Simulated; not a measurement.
# SnSi3O8: single-point calculation

System: SnSi3O8 (Immm, 12 atoms in the cell).
Method: DFT PBE, scalar-relativistic, plane waves, PAW, no spin polarisation.

The structure derives from a Materials Project entry. It belongs to a series of runs on one base structure; here: band edges sought over the zone. Figures and captions count atoms from 1; the log counts them from 0 in places.

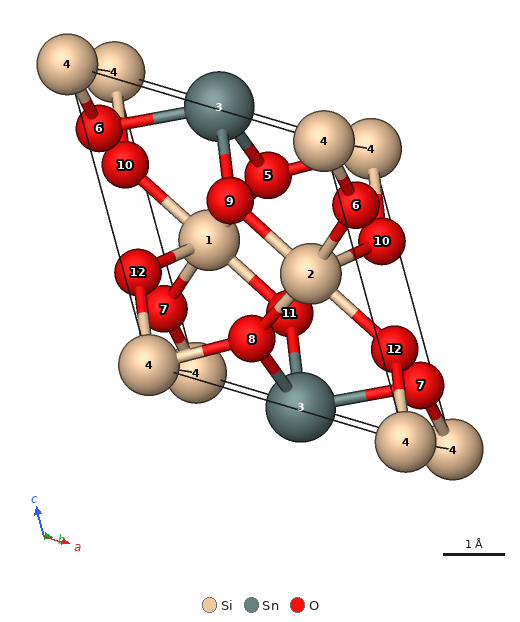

Fig. 1: The structure as given in the input (ball-and-stick view of the cell of the calculation, seen at an oblique angle; atoms are numbered from 1 in the order of the input). Near neighbours in the crystal (not all of them lie inside the picture): Si has 6 O at 1.77 to 2.00 Å; Sn has 6 O at 2.01 to 2.03 Å; O has 2 Si at 1.77 to 1.83 Å and 1 Sn at 2.01 to 2.03 Å; O has 3 Si at 1.86 to 2.00 Å.

**The input**
```yaml
crystal:
  lattice:
    - [0.0751219565, 4.4007173687, -2.8406507578]
    - [-0.0751219565, -4.4007173687, -2.8406507578]
    - [-4.4007173687, -0.0751219565, 2.8406507578]
  atoms:
    - { symbol: Si, position: [0.2550561107, 0.7550561107, 0.5] }
    - { symbol: Si, position: [0.7449438893, 0.2449438893, 0.5] }
    - { symbol: Sn, position: [0.5, 0.5, 0.0] }
    - { symbol: Si, position: [0.0, 0.0, 0.0] }
    - { symbol: O, position: [0.575714533, 0.7779019613, 0.7978125717] }
    - { symbol: O, position: [0.0199106105, 0.2220980387, 0.7978125717] }
    - { symbol: O, position: [0.9800893895, 0.7779019613, 0.2021874283] }
    - { symbol: O, position: [0.424285467, 0.2220980387, 0.2021874283] }
    - { symbol: O, position: [0.5, 0.1794625818, 0.6794625818] }
    - { symbol: O, position: [0.0, 0.6838460571, 0.6838460571] }
    - { symbol: O, position: [0.5, 0.8205374182, 0.3205374182] }
    - { symbol: O, position: [0.0, 0.3161539429, 0.3161539429] }
basis:
  ecutwfc: 420
kpoints:
  mp_grid: { grid: [6, 6, 6] }
  band_path: { path: [VBM, CBM], npoints: 2 }
hamiltonian:
  xc: pbe
scf:
  occupations: { method: gaussian, width: 0.02 }
output:
  forces: true
  stress: true
  eigenvalues: true
checkpoint:
  read: start.run
  write: ck
  compress: false
  write_wavefunctions: false
  write_every: 100000
```

Machine: 2 threads of Intel Xeon @ 2.70GHz, 189 GiB of memory available, shared host.

Run as:
```bash
dft run input.yaml --threads 2 --pin off --max-ram 5120MiB --backend cpu --events-out ev --progress --plain --runs-dir out
```

**Output**
```
Engine: dft, x86_64-unknown-linux-gnu
Pseudopotentials: kind: paw
Pseudopotential: Si, paw, valence charge 4, recommended cutoff 420 eV (normal), Si.paw
Pseudopotential: Sn, paw, valence charge 14, recommended cutoff 420 eV (normal), Sn.paw
Pseudopotential: O, paw, valence charge 6, recommended cutoff 420 eV (normal), O.paw
Functional definition: PBE
  parameter kappa = 0.804
  parameter beta = 0.06672455060314922
  exchange = pbe_x(kappa = kappa, mu = beta*pi^2/3)
  correlation = pbe_c(beta = beta)
Crystal: 12 atoms, lattice volume = 109.994 Å³
Basis set: ecut = 420 eV, 2141 PW (Γ), exchange–correlation on 72×72×72 points (8 copies of the dense FFT grid, shifted against one another)
Bands: 49, of which v1, the nominal top of the filled ones, is band 37 counted from 1 (36 counted from 0)
Symmetry: 8 space group operations
Space group: Immm (ITA 71), of the structure as read, at distance tolerance 4.8e-5 Å
k-points: 46 of 216
Non-local potential: Si, projectors of the file, l = 0: 2, l = 1: 2, l = 2: 2
Non-local potential: Sn, projectors of the file, l = 0: 2, l = 1: 2, l = 2: 2, l = 3: 2
Non-local potential: O, projectors of the file, l = 0: 2, l = 1: 2, l = 2: 1
PAW form: soft (Blöchl's): semilocal exchange-correlation on the pseudo side does not see the compensation charge
PAW one-centre angular grid: Si, 110 points (default); XC on 64 Gauss nodes
PAW one-centre angular grid: Sn, 590 points (default); XC on 64 Gauss nodes
PAW one-centre angular grid: O, 110 points (default); XC on 64 Gauss nodes
Initial density: read from a saved state, or passed on in memory by an earlier SCF of this step, an earlier step, the calling program or the single point that the run made first
Initial wavefunctions: pseudopotential atomic-orbital guess
Functional: x = pbe(κ = 0.804, μ = 0.2195149727645171), c = pbe(β = 0.06672455060314922)
iter 1 solved again at ethr=2.29e-7 eV; its pass at ethr=3.10e-3 eV (dr2=1.69e-4 eV) is discarded
SCF iter   1: F=—  HF=-12478.062973 eV  |F-HF|=—  |Δ(HF+E_count)|=         —  Δρ=1.29e-6  dr2=1.33e-9  ethr=2.29e-7  ⟨swp⟩=5.8  Hψ=17484  notcnv=0  defer=3
eigensolver tolerance schedule: the retry pair's looser diagonalisation over-reported the residual by 127229.28 of it (diagonalisation noise at an unbounded share of the residual, at the tolerance the schedule requests for it); recorded, not acted on — ethr = c·dr2/N_el stays at c = 1.0e-1
preconditioner: auto → Resta (q_TF=auto, 2.554 Å⁻¹)  ε∞=3.7  [insulator: Δε(μ)=3.286 eV  Ē_g=18.454 eV  σ=0.020 eV  W_gap=1.00  n_scr=34 (ndim 8)  ℏωp=30.5 eV  f_vac=0.000  D(μ)=0.00/eV (n_scr^D=0)  ε∞_Penn≈3.7]
SCF iter   2: F=—  HF=-12478.062973 eV  |F-HF|=—  |Δ(HF+E_count)|=   4.91e-7  Δρ=5.76e-7  dr2=1.35e-10  ethr=1.80e-12  ⟨swp⟩=10.1  Hψ=10797  notcnv=0
SCF iter   3: F=-12478.062973 eV  HF=-12478.062973 eV  |F-HF|=2.42e-10  |Δ(HF+E_count)|=  7.75e-10  Δρ=2.71e-7  dr2=3.85e-11  ethr=1.00e-12  ⟨swp⟩=1.0  Hψ=4716  notcnv=0
SCF 1 converged in 3 iterations: F = -12478.062973 eV  dr2 = 3.85e-11
  greatest PAW one-centre occupation: 0.997 electrons in one spin orbital (limit 2), on the Sn atom at site 2 (counted from 0), in its partial waves of l = 2
NSCF: frozen V_eff on 46 k-points
NSCF: frozen V_eff on 46 k-points
NSCF: frozen V_eff on 13 k-points
NSCF: frozen V_eff on 5 k-points
NSCF: frozen V_eff on 4 k-points
NSCF: frozen V_eff on 4 k-points
NSCF: frozen V_eff on 4 k-points
NSCF: frozen V_eff on 4 k-points
NSCF: frozen V_eff on 3 k-points
SCF converged after 3 iterations
Free energy (F): -12478.062973 eV
Harris-Foulkes:  -12478.062973 eV  (|F-HF|=2.42e-10)
Internal energy: -12478.062973 eV  (E = F + TS)
E sigma→0 (E₀):  -12478.062973 eV
Fermi energy:    11.281182 eV
--- Per-component energies (eV) ---
  E_band       = 13.115604
  E_kinetic    = 1751.143917
  E_local      = -3409.983368  (includes V_loc(G=0)·N_el)
  E_nonlocal   = 419.571157
  E_hartree    = 1461.224771
  E_xc         = -1141.918899
  E_vxc        = -996.905243  (∫ρ·V_xc dr)
  E_paw        = -6956.219970  (= ΣΔE_a)
  E_vpaw       = -673.180638  (= ΣTr[D̂ρ^β])
  E_aug_tail   = 0.020141  (compensation charges beyond the density's cutoff)
  E_ewald      = -4601.900723
  E_smearing   = -0.000000  (= −TS)
  E_closure    = 0.000000  (closes the sum)
  Σ components = -12478.062973   (vs F -12478.062973, Δ=0.00e0)
--- Forces (eV/Å), atoms counted from 1 ---
  atom   1  Si    -0.00000000     0.00000000    -0.00677302
  atom   2  Si     0.00000000     0.00000000     0.00677302
  atom   3  Sn    -0.00000000     0.00000000    -0.00000000
  atom   4  Si     0.00000000    -0.00000000     0.00000000
  atom   5  O     -0.00052229     0.00052229    -0.00129516
  atom   6  O     -0.00052229     0.00052229     0.00129516
  atom   7  O      0.00052229    -0.00052229    -0.00129516
  atom   8  O      0.00052229    -0.00052229     0.00129516
  atom   9  O      0.00788368     0.00788368     0.00000000
  atom  10  O      0.00062736     0.00062736     0.00000000
  atom  11  O     -0.00788368    -0.00788368     0.00000000
  atom  12  O     -0.00062736    -0.00062736     0.00000000
  max |Σ_I F_I| component: 0.00e0 eV/Å
--- Stress (GPa, compression-positive) ---
        0.007274       0.005666      -0.000000
        0.005666       0.007274      -0.000000
       -0.000000       0.000000      -0.013606
  P = ⅓ Tr σ = 0.0003 GPa (0.003 kbar)
--- Band table (eV; the first three rows and the last of 46) ---
  k-point 0: bands = ["-11.7968", "-11.5998", "-11.4246", "-10.6964", "-10.6753", "-10.6457", "-9.1998", "-8.9471", "-8.6755", "-8.1974", "-7.7201", "-7.6730", "-7.4167", "-0.2454", "-0.0889", "0.2566", "2.5784", "2.8577", "3.7732", "4.4827", "4.6880", "4.8310", "5.1403", "5.3975", "5.5208", "6.2726", "6.4110", "6.9890", "7.3496", "7.8000", "8.0592", "8.1221", "8.1259", "8.6999", "8.8645", "8.9585", "9.6382", "12.9241", "14.5312", "15.8696", "16.5873", "16.9688", "17.2144", "18.9206", "19.9877", "20.4836", "20.5813", "21.0487", "21.4110"]
  k-point 1: bands = ["-11.7661", "-11.6002", "-11.3548", "-10.6916", "-10.6751", "-10.6457", "-9.1990", "-9.0883", "-8.7562", "-8.3814", "-7.6403", "-7.5177", "-7.4465", "-0.0238", "0.0869", "0.4235", "2.6874", "2.9548", "3.4780", "4.2341", "4.3120", "4.9790", "4.9966", "5.1484", "6.0584", "6.0959", "6.8361", "7.1304", "7.1975", "7.7926", "7.9618", "7.9961", "8.1660", "8.3715", "8.6157", "8.8753", "9.4608", "13.4468", "14.7884", "16.1245", "16.7397", "16.9579", "17.1807", "18.9597", "19.8786", "20.7257", "20.9078", "21.1082", "21.2959"]
  k-point 2: bands = ["-11.7336", "-11.6009", "-11.1154", "-10.6744", "-10.6729", "-10.6456", "-9.6116", "-9.1976", "-8.8798", "-8.3285", "-7.6063", "-7.5047", "-7.3837", "0.5616", "0.5755", "0.8833", "2.4086", "2.8435", "2.9787", "3.6778", "4.0712", "4.9007", "5.2635", "5.6576", "6.2622", "6.3758", "6.5828", "7.0580", "7.1798", "7.2250", "7.4656", "8.1171", "8.1635", "8.2112", "8.4064", "8.8095", "9.0370", "14.4504", "15.3712", "16.8729", "16.9238", "17.1344", "17.3143", "18.6842", "19.1844", "20.1784", "21.3702", "21.4456", "21.6385"]
  k-point 45: bands = ["-11.9574", "-11.5750", "-10.9238", "-10.6716", "-10.6421", "-9.5557", "-9.5138", "-9.4114", "-9.1444", "-8.9073", "-8.4262", "-7.5297", "-7.3075", "0.5851", "1.1218", "2.3235", "3.2487", "3.2722", "3.8783", "4.1682", "4.2163", "4.4615", "4.7986", "5.0644", "5.6412", "6.2989", "6.4778", "6.7580", "6.9018", "6.9653", "7.2343", "7.4808", "7.5941", "7.7010", "7.9106", "7.9619", "8.5035", "14.8220", "15.4379", "17.5035", "17.6520", "18.0697", "18.0704", "19.8535", "19.9727", "20.7867", "21.4811", "21.6372", "21.9644"]
```

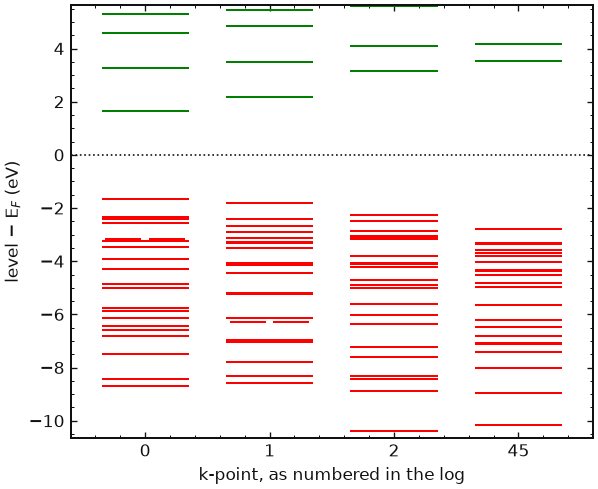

Fig. 2: Kohn–Sham levels near the Fermi level (dotted) at the few k-points that the log prints; levels within 0.02 eV of each other stand side by side. Among these points the highest filled and lowest empty levels are 3.29 eV apart, which is the gap on the mesh.

**Summary**

| quantity | value |
| --- | --- |
| outcome | converged |
| space group (tolerance 0.01 Å) | Immm (71) |
| electrons treated | 74 |
| free energy | −12478.0630 eV |
| Fermi energy | 11.281 eV |
| gap on the k-point mesh | 3.29 eV |
| gap on the band path | 3.29 eV |
| pressure | 0.00 GPa |
| largest force (length of the vector) | 0.011 eV/Å |
| wall time | 16 s (CPU time 30 s) |
| peak memory | 0.53 GiB |
